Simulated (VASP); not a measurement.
# ZrSi₂: electron bands, by element

ZrSi₂ (space group Cmcm, No. 63), with a = 3.656 Å, b = 14.536 Å and c = 3.622 Å. An r²SCAN calculation by VASP (8 × 8 × 8 k-points). The size of the dots shows how much of each state lies on each element, as shares of the weight projected on atoms.

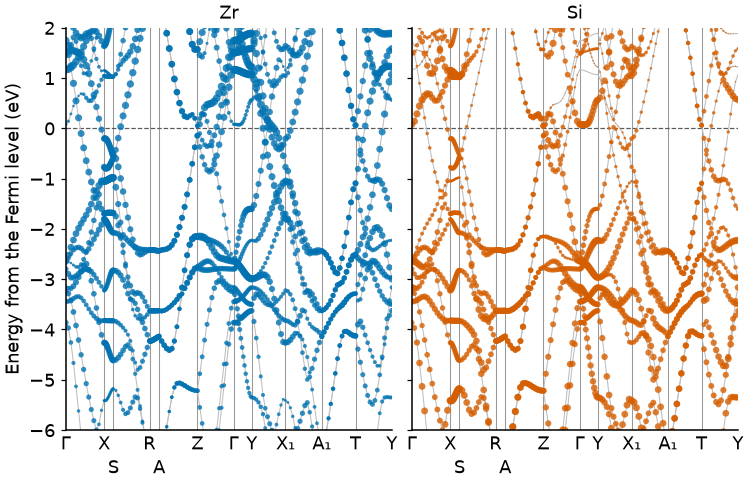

Within 0.3 eV of the Fermi level the states on these lines have 57 % of their weight on Zr and 43 % on Si.

Run time: 13 min on 4 MPI ranks of AMD EPYC 7R43 (Zen 3), shared host (VASP, SCF and bands, r2SCAN, ZrSi2, 6 atoms, k-mesh 8×8×8, cutoff 400 eV).
